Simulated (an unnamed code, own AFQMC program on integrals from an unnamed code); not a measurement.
# The nickel atom (quintet): AFQMC on the coupled-cluster ladder, def2-TZVPP

Aim: compute the nickel atom (quintet) with auxiliary-field quantum Monte Carlo on the same integrals as coupled cluster, and set the energies side by side.

Computed with the unnamed code, Gaussian basis, and an in-house AFQMC program on its integrals; all values are calculated. Level: def2-TZVPP, frozen cores.

To be run: CCSD(T) on UHF; PBE (unrestricted); CCSDT(Q) on UHF; r2SCAN (unrestricted); PBE0 (unrestricted); B3LYP (unrestricted); wB97M-V (unrestricted); B2PLYP (unrestricted); Phaseless AFQMC, CISD trial on UHF.

**1. The atom**

A free atom, in its lowest state of this spin that the program finds. Outer-core shells of the metal stay frozen.

1 atom, charge 0, spin multiplicity 5.

**2. CCSD(T) on UHF**

in.yaml reads:

```yaml
crystal:
  periodic: [false, false, false]
  atoms:
    - {symbol: Ni, position_ang: [0.000000, 0.000000, 0.000000]}
basis:
  gaussian: {orbitals: def2-TZVPP}
magnetization: {spin_polarized: true, initial_magnetization: 4}
correlation: {method: ccsd_t, electrons: outside_noble_gas, hamiltonian_folder: ham}
```

Run with:

```sh
> dft run in.yaml --threads 1 --pin off --events-out ev --progress --plain --max-ram 16896MiB --backend cuda --devices 0, --max-vram 18GiB
```

The program printed, cut to the lines that bear on the results:

```text
Functional definition: HF
  name "HF"
  cite "Fock, Z. Phys. 61, 126 (1930) doi:10.1007/BF01340294"
  parent pbe
[...]
448 factors; integrals over basis functions are off by at most 2.2e-4 eV
[...]
mean field -41001.09240814 eV, -1506.7623544604 hartree, gradient 3.2e-6 eV, S^2 6.001867; 20 other end points of the search recorded, 0 dependent functions left out
determinant -41001.09240814 eV, -1506.7623544604 hartree, with singles and doubles -41008.53968142 eV, -1507.0360367055 hartree
determinant -41001.08511826 eV, -1506.7620865624 hartree, with singles and doubles -41008.53230017 eV, -1507.0357654496 hartree
determinant -41001.05905383 eV, -1506.7611287122 hartree, with singles and doubles -41008.51337974 eV, -1507.0350701369 hartree
determinant -41000.81640713 eV, -1506.7522116107 hartree, with singles and doubles -41008.43560167 eV, -1507.0322118454 hartree
determinant -41000.50085307 eV, -1506.7406152128 hartree, with singles and doubles -41008.12774935 eV, -1507.0208984813 hartree
determinant -40999.35346806 eV, -1506.6984495911 hartree, with singles and doubles -41007.23910988 eV, -1506.9882415833 hartree
determinant -40998.77469368 eV, -1506.6771800253 hartree, with singles and doubles -41006.68919244 eV, -1506.9680324898 hartree
determinant -41001.09240814 eV, -1506.7623544604 hartree, with singles and doubles -41008.50178646 eV, -1507.0346440914 hartree
determinant -41001.08511826 eV, -1506.7620865624 hartree, with singles and doubles -41008.49469808 eV, -1507.0343835985 hartree
determinant -41001.05905383 eV, -1506.7611287122 hartree, with singles and doubles -41008.47520171 eV, -1507.0336671201 hartree
determinant -41000.81640713 eV, -1506.7522116107 hartree, with singles and doubles -41008.37872158 eV, -1507.0301215405 hartree
determinant -41000.50085307 eV, -1506.7406152128 hartree, with singles and doubles -41008.07619064 eV, -1507.0190037335 hartree
9 core orbitals not correlated: weight in the atoms' cores, before any rotation towards them, 1.000 or more for the frozen orbitals, at most 0.000 for the correlated occupied ones
reference -41001.09240814 eV, -1506.7623544604 hartree; 7, 3 occupied and 48, 52 virtual orbitals, 448 factors
second order -7.68929321 eV of doubles, -0.00000000 eV of singles
cycle   1  -7.40937644 eV  change    1.9e-6 eV  update   4.9e-6
perturbative correction -0.19986650 eV, -0.0073449584 hartree
Total energy: -41008.70165107 eV, -1507.0419889806 hartree
```

Run time: 9 s. Hardware: 1 × NVIDIA H100 80GB HBM3 with 1 thread of AMD EPYC 7R13 (Zen 3), shared host; peak host memory 1.6 GiB.

From the report: ⟨S²⟩ of the determinant 6.002 (pure quintet: 6.00); correlation -7.6092 eV; T1 0.017; largest double amplitude 0.04.

This run also writes the integrals to the folder ham.

**3. PBE (unrestricted)**

in.yaml reads:

```yaml
crystal:
  periodic: [false, false, false]
  atoms:
    - {symbol: Ni, position_ang: [0.000000, 0.000000, 0.000000]}
basis:
  gaussian: {orbitals: def2-TZVPP}
magnetization: {spin_polarized: true, initial_magnetization: 4}
hamiltonian: {xc: {name: PBE}}
output: {orbitals: {seedname: orbitals}}
```

Run with:

```sh
> dft run in.yaml --threads 1 --pin off --events-out ev --progress --plain --max-ram 5632MiB --backend cpu
```

The program printed, cut to the lines that bear on the results:

```text
Functional definition: PBE
  name "PBE"
  cite "Perdew, Burke & Ernzerhof, Phys. Rev. Lett. 77, 3865 (1996) doi:10.1103/PhysRevLett.77.3865"
  parent pbe
[...]
483 factors; their error is unknown
[...]
mean field -41031.29760186 eV, -1507.8723748558 hartree, gradient 9.1e-6 eV, S^2 6.000361; 10 other end points of the search recorded, 0 dependent functions left out
reference -41031.29763599 eV, -1507.8723761101 hartree; 16, 12 occupied and 48, 52 virtual orbitals, 483 factors
Total energy: -41031.29763599 eV, -1507.8723761101 hartree
```

Run time: 12 s. Hardware: 1 thread of AMD EPYC 7R13 (Zen 3), shared host; peak memory 1.6 GiB.

From the report: ⟨S²⟩ of the determinant 6.000 (pure quintet: 6.00).

**4. CCSDT(Q) on UHF**

in.yaml: that of step 3 with these lines changed.

```diff
@@ -7,3 +7,2 @@
 magnetization: {spin_polarized: true, initial_magnetization: 4}
-hamiltonian: {xc: {name: PBE}}
-output: {orbitals: {seedname: orbitals}}
+correlation: {method: ccsdt_q, electrons: outside_noble_gas}
```

Run with:

```sh
> dft run in.yaml --threads 1 --pin off --events-out ev --progress --plain --max-ram 16896MiB --backend cuda --devices 0, --max-vram 18GiB
```

The program printed, cut to the lines that bear on the results:

```text
Functional definition: HF
  name "HF"
  cite "Fock, Z. Phys. 61, 126 (1930) doi:10.1007/BF01340294"
  parent pbe
[...]
708 factors; integrals over basis functions are off by at most 4.6e-8 eV
[...]
mean field -41001.09242280 eV, -1506.7623549992 hartree, gradient 2.9e-6 eV, S^2 6.001867; 20 other end points of the search recorded, 0 dependent functions left out
determinant -41001.09242280 eV, -1506.7623549992 hartree, with singles and doubles -41008.53943512 eV, -1507.0360276544 hartree
determinant -41001.08513330 eV, -1506.7620871150 hartree, with singles and doubles -41008.53201185 eV, -1507.0357548543 hartree
determinant -41001.05906994 eV, -1506.7611293045 hartree, with singles and doubles -41008.51327837 eV, -1507.0350664113 hartree
determinant -41000.81641925 eV, -1506.7522120558 hartree, with singles and doubles -41008.43538559 eV, -1507.0322039044 hartree
[...]
determinant -41001.05906994 eV, -1506.7611293045 hartree, with singles and doubles -41008.47520181 eV, -1507.0336671236 hartree
determinant -41000.81641925 eV, -1506.7522120558 hartree, with singles and doubles -41008.37871851 eV, -1507.0301214279 hartree
determinant -41000.50086986 eV, -1506.7406158295 hartree, with singles and doubles -41008.07616345 eV, -1507.0190027344 hartree
9 core orbitals not correlated: weight in the atoms' cores, before any rotation towards them, 1.000 or more for the frozen orbitals, at most 0.000 for the correlated occupied ones
reference -41001.09242280 eV, -1506.7623549992 hartree; 7, 3 occupied and 48, 52 virtual orbitals, 708 factors
second order -7.68928285 eV of doubles, -0.00000000 eV of singles
cycle   1  -7.21411042 eV  change    4.8e-1 eV  update   6.8e-2
[...]
cycle  16  -7.63715207 eV  change   -6.0e-8 eV  update   1.4e-7
perturbative correction -0.00694338 eV, -0.0002551646 hartree
Total energy: -41008.73651824 eV, -1507.0432703255 hartree
```

It took 14 s on 1 × NVIDIA H100 80GB HBM3 with 1 thread of AMD EPYC 7R13 (Zen 3), shared host; peak host memory 1.6 GiB.

From the report: ⟨S²⟩ of the determinant 6.002 (pure quintet: 6.00); correlation -7.6441 eV; T1 0.033; largest double amplitude 0.10.

**5. r2SCAN (unrestricted)**

in.yaml: that of step 4 with these lines changed.

```diff
@@ -7,2 +7,2 @@
 magnetization: {spin_polarized: true, initial_magnetization: 4}
-correlation: {method: ccsdt_q, electrons: outside_noble_gas}
+hamiltonian: {xc: {name: r2SCAN}}
```

Run with:

```sh
> dft run in.yaml --threads 1 --pin off --events-out ev --progress --plain --max-ram 5632MiB --backend cpu
```

The program printed, cut to the lines that bear on the results:

```text
Functional definition: r2SCAN
  name "r2SCAN"
  cite "Furness, Kaplan, Ning, Perdew & Sun, J. Phys. Chem. Lett. 11, 8208 (2020) doi:10.1021/acs.jpclett.0c02405"
  cite "Furness, Kaplan, Ning, Perdew & Sun, J. Phys. Chem. Lett. 11, 9248 (2020) doi:10.1021/acs.jpclett.0c03077"
  parent r2scan
[...]
483 factors; their error is unknown
[...]
mean field -41038.14447370 eV, -1508.1239927551 hartree, gradient 7.1e-7 eV, S^2 6.001399; 22 other end points of the search recorded, 0 dependent functions left out
reference -41038.14448791 eV, -1508.1239932772 hartree; 16, 12 occupied and 48, 52 virtual orbitals, 483 factors
Total energy: -41038.14448791 eV, -1508.1239932772 hartree
```

It took 66 s on 1 thread of AMD EPYC 7R13 (Zen 3), shared host; peak memory 1.6 GiB.

From the report: ⟨S²⟩ of the determinant 6.001 (pure quintet: 6.00).

**6. PBE0 (unrestricted)**

in.yaml: that of step 5 with these lines changed.

```diff
@@ -7,2 +7,3 @@
 magnetization: {spin_polarized: true, initial_magnetization: 4}
-hamiltonian: {xc: {name: r2SCAN}}
+hamiltonian: {xc: {name: PBE0}}
+output: {orbitals: {seedname: orbitals}}
```

Same command.

The program printed, cut to the lines that bear on the results:

```text
Functional definition: PBE0
  name "PBE0"
  cite "Adamo & Barone, J. Chem. Phys. 110, 6158 (1999) doi:10.1063/1.478522"
  cite "Perdew, Burke & Ernzerhof, Phys. Rev. Lett. 77, 3865 (1996) doi:10.1103/PhysRevLett.77.3865"
  parent pbe
[...]
560 factors; their error is unknown
[...]
mean field -41032.08270897 eV, -1507.9012270102 hartree, gradient 1.7e-6 eV, S^2 6.000567; 14 other end points of the search recorded, 0 dependent functions left out
reference -41032.08273433 eV, -1507.9012279420 hartree; 16, 12 occupied and 48, 52 virtual orbitals, 560 factors
Total energy: -41032.08273433 eV, -1507.9012279420 hartree
```

Run time: 12 s. Hardware: 1 thread of AMD EPYC 7R13 (Zen 3), shared host; peak memory 1.6 GiB.

From the report: ⟨S²⟩ of the determinant 6.001 (pure quintet: 6.00).

**7. B3LYP (unrestricted)**

in.yaml: that of step 6 with these lines changed.

```diff
@@ -7,3 +7,2 @@
 magnetization: {spin_polarized: true, initial_magnetization: 4}
-hamiltonian: {xc: {name: PBE0}}
-output: {orbitals: {seedname: orbitals}}
+hamiltonian: {xc: {name: B3LYP}}
```

The command is unchanged.

The program printed, cut to the lines that bear on the results:

```text
Functional definition: B3LYP
  name "B3LYP"
  cite "Stephens, Devlin, Chabalowski & Frisch, J. Phys. Chem. 98, 11623 (1994) doi:10.1021/j100096a001"
  cite "Becke, Phys. Rev. A 38, 3098 (1988) doi:10.1103/PhysRevA.38.3098"
  cite "Lee, Yang & Parr, Phys. Rev. B 37, 785 (1988) doi:10.1103/PhysRevB.37.785"
  cite "Vosko, Wilk & Nusair, Can. J. Phys. 58, 1200 (1980) doi:10.1139/p80-159"
[...]
530 factors; their error is unknown
[...]
mean field -41039.53838992 eV, -1508.1752182315 hartree, gradient 4.8e-6 eV, S^2 6.000565; 13 other end points of the search recorded, 0 dependent functions left out
reference -41039.53854657 eV, -1508.1752239880 hartree; 16, 12 occupied and 48, 52 virtual orbitals, 530 factors
Total energy: -41039.53854657 eV, -1508.1752239880 hartree
```

Wall time 16 s (1 thread of AMD EPYC 7R13 (Zen 3), shared host); peak memory 1.6 GiB.

From the report: ⟨S²⟩ of the determinant 6.001 (pure quintet: 6.00).

**8. wB97M-V (unrestricted)**

in.yaml: that of step 7 with these lines changed.

```diff
@@ -7,2 +7,3 @@
 magnetization: {spin_polarized: true, initial_magnetization: 4}
-hamiltonian: {xc: {name: B3LYP}}
+hamiltonian: {xc: {name: wB97M-V}}
+output: {orbitals: {seedname: orbitals}}
```

Launched as before.

The program printed, cut to the lines that bear on the results:

```text
Functional definition: wB97M-V
  name "wB97M-V"
  cite "Mardirossian & Head-Gordon, J. Chem. Phys. 144, 214110 (2016) doi:10.1063/1.4952647"
  cite "Becke, J. Chem. Phys. 107, 8554 (1997) doi:10.1063/1.475007"
  cite "Vydrov & Van Voorhis, J. Chem. Phys. 133, 244103 (2010) doi:10.1063/1.3521275"
  # Of w^i u^j: cxij and so on, Table III.
[...]
  gx(w, u) = 1 - cx + cx01*u + cx10*w
  gss(w, u) = css00 + css04*u^4 + css10*w + css20*w^2 + css43*w^4*u^3
  gos(w, u) = cos00 + cos10*w + (cos20 + cos21*u)*w^2 + (cos60 + cos61*u)*w^6
[...]
      + integral(e_c_pw_mod_opposite_spin*gos(b97_w_opposite, b97_u_opposite)) + vv10(b, c)
530 factors; their error is unknown
63 factors; integrals over basis functions are off by at most 7.0e-5 eV
[...]
mean field -41035.96287838 eV, -1508.0438206060 hartree, gradient 2.0e-6 eV, S^2 6.000757; 19 other end points of the search recorded, 0 dependent functions left out
reference -41035.96290950 eV, -1508.0438217496 hartree; 16, 12 occupied and 48, 52 virtual orbitals, 530 factors
Total energy: -41035.96290950 eV, -1508.0438217496 hartree
```

Wall time 32 s (1 thread of AMD EPYC 7R13 (Zen 3), shared host); peak memory 1.6 GiB.

From the report: ⟨S²⟩ of the determinant 6.001 (pure quintet: 6.00).

**9. B2PLYP (unrestricted)**

in.yaml: that of step 8 with these lines changed.

```diff
@@ -7,3 +7,3 @@
 magnetization: {spin_polarized: true, initial_magnetization: 4}
-hamiltonian: {xc: {name: wB97M-V}}
-output: {orbitals: {seedname: orbitals}}
+hamiltonian: {xc: {name: B2PLYP}}
+correlation: {electrons: outside_noble_gas}
```

The command is unchanged.

The program printed, cut to the lines that bear on the results:

```text
Functional definition: B2PLYP
  name "B2PLYP"
  cite "Grimme, J. Chem. Phys. 124, 034108 (2006) doi:10.1063/1.2148954"
  cite "Becke, Phys. Rev. A 38, 3098 (1988) doi:10.1103/PhysRevA.38.3098"
  cite "Lee, Yang & Parr, Phys. Rev. B 37, 785 (1988) doi:10.1103/PhysRevB.37.785"
[...]
448 factors; integrals over basis functions are off by at most 2.2e-4 eV
[...]
mean field -41028.25718741 eV, -1507.7606416857 hartree, gradient 1.6e-6 eV, S^2 6.001035; 8 other end points of the search recorded, 0 dependent functions left out
9 core orbitals not correlated: weight in the atoms' cores, before any rotation towards them, 1.000 or more for the frozen orbitals, at most 0.000 for the correlated occupied ones
reference -41028.25728733 eV, -1507.7606453578 hartree; 7, 3 occupied and 48, 52 virtual orbitals, 448 factors
second order -9.02566111 eV of doubles, -0.00000000 eV of singles
Total energy: -41030.69421583 eV, -1507.8502008283 hartree
```

Run time: 15 s. Hardware: 1 thread of AMD EPYC 7R13 (Zen 3), shared host; peak memory 1.6 GiB.

From the report: ⟨S²⟩ of the determinant 6.001 (pure quintet: 6.00).

**10. Phaseless AFQMC, CISD trial on UHF**

It reads the integrals that the CCSD(T) run on this determinant wrote.

Run with:

```sh
> afqmc ham --method phaseless --trial cisd --walkers 3000 --populations 20 --least-time 60 --time-step 0.005 --steps-per-block 50 --equilibration-blocks 40 --max-blocks 4000 --target-error 0.00019 --factor-cut 1e-05 --start spin_pure --seed 209 --release-times 0.24,0.51,0.99,1.62,2.4 --release-step 0.03 --release-every 3 --taylor-order 6
```

The program printed:

```text
orbitals 55  electrons 7 3  factors 428 of 448
reference energy -1506.76235446 Eh
CCSD correlation -0.27228918 Eh in 23 cycles, weight of the determinant in the CISD state 0.9472
energy of the start -1507.034641 Eh
 block  time / (1/Eh)  mean weight  energy / Eh
     1     0.250  1.0001  -1507.037222
     2     0.500  0.9997  -1507.038934
     3     0.750  1.0003  -1507.040255
     4     1.000  0.9994  -1507.040538
     5     1.250  0.9999  -1507.040759
     6     1.500  1.0000  -1507.041120
     7     1.750  0.9992  -1507.040795
     8     2.000  0.9999  -1507.041317
     9     2.250  1.0002  -1507.040855
    10     2.500  0.9994  -1507.040231
    19     4.750  1.0006  -1507.040802
    28     7.000  1.0004  -1507.042235
    37     9.250  1.0004  -1507.041421
    46    11.500  1.0004  -1507.041633
    55    13.750  0.9993  -1507.041280
    64    16.000  0.9994  -1507.042419
    73    18.250  0.9996  -1507.040881
    82    20.500  0.9998  -1507.042853
    91    22.750  0.9997  -1507.040521
   100    25.000  1.0006  -1507.041353
   109    27.250  0.9999  -1507.041504
   118    29.500  1.0008  -1507.042348
   127    31.750  1.0003  -1507.042449
   136    34.000  1.0006  -1507.042127
   145    36.250  0.9994  -1507.042292
   154    38.500  0.9993  -1507.042611
   163    40.750  0.9998  -1507.041827
   172    43.000  0.9993  -1507.041995
   181    45.250  0.9993  -1507.041411
   190    47.500  1.0002  -1507.036348
   199    49.750  0.9998  -1507.040750
   208    52.000  1.0003  -1507.041705
   217    54.250  0.9998  -1507.042126
   226    56.500  0.9998  -1507.041938
   235    58.750  1.0001  -1507.042336
   244    61.000  1.0008  -1507.041665
   253    63.250  0.9998  -1507.042072
   262    65.500  0.9997  -1507.041399
   271    67.750  0.9999  -1507.040919
   280    70.000  0.9988  -1507.042092
   289    72.250  0.9999  -1507.041392
   298    74.500  1.0002  -1507.042141
   307    76.750  1.0008  -1507.042456
   316    79.000  0.9998  -1507.040014
   325    81.250  1.0002  -1507.042260
   334    83.500  0.9997  -1507.041315
   343    85.750  1.0007  -1507.041821
   352    88.000  1.0005  -1507.041791
   361    90.250  0.9996  -1507.042015
error from the spread of 20 populations
released: time / (1/Eh)  energy / Eh  error  mean overlap
  0.24  -1507.041142  0.000830  0.9963
  0.51  -1507.042698  0.000751  0.9907
  0.99  -1507.042101  0.000116  0.9848
  1.62  -1507.041347  0.000569  0.9773
  2.40  -1507.042126  0.000120  0.9643
energy -1507.041841 +/- 0.000053 Eh
```

Hardware: 1 × NVIDIA H100 80GB HBM3 with 2 threads of AMD EPYC 7R13 (Zen 3), shared host.

Energy -41008.6976 ± 0.0014 eV. Caveats: constraint bias not in the error.

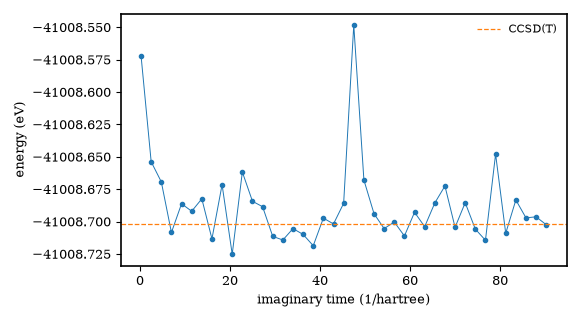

Block energies along the walk.

**11. AFQMC on the ladder**

On the UHF determinant, counted from CCSDT(Q) (a yardstick, not exact):

| level | energy (eV) | from CCSDT(Q) (meV) | statistical error (meV) |
| --- | --- | --- | --- |
| HF | -41001.0924 | +7644.1 |  |
| MP2 | -41008.7817 | -45.2 |  |
| CCSD | -41008.5018 | +234.7 |  |
| CCSD(T) | -41008.7017 | +34.9 |  |
| CCSDT | -41008.7296 | +7.0 |  |
| CCSDT(Q) | -41008.7365 | 0.0 |  |
| Phaseless AFQMC, CISD trial, step 0.005, 3000 walkers | -41008.6976 | +38.9 | 1.4 |

The functionals' totals stand on their own zeros and serve differences with other points: PBE -41031.298 eV; r2SCAN -41038.144 eV; PBE0 -41032.083 eV; B3LYP -41039.539 eV; wB97M-V -41035.963 eV; B2PLYP -41030.694 eV.

**12. Outcome**

| quantity | value |
| --- | --- |
| CCSD(T) on UHF from CCSDT(Q) | +34.9 meV |
| Phaseless AFQMC, CISD trial on UHF from CCSDT(Q) | +38.9 ± 1.4 meV |

In words: On UHF the phaseless walk with the CISD trial lies +38.9 meV from CCSDT(Q), 27 times its error bar. Error bars are statistical and leave out the constraint, the time step and what remains of the start.
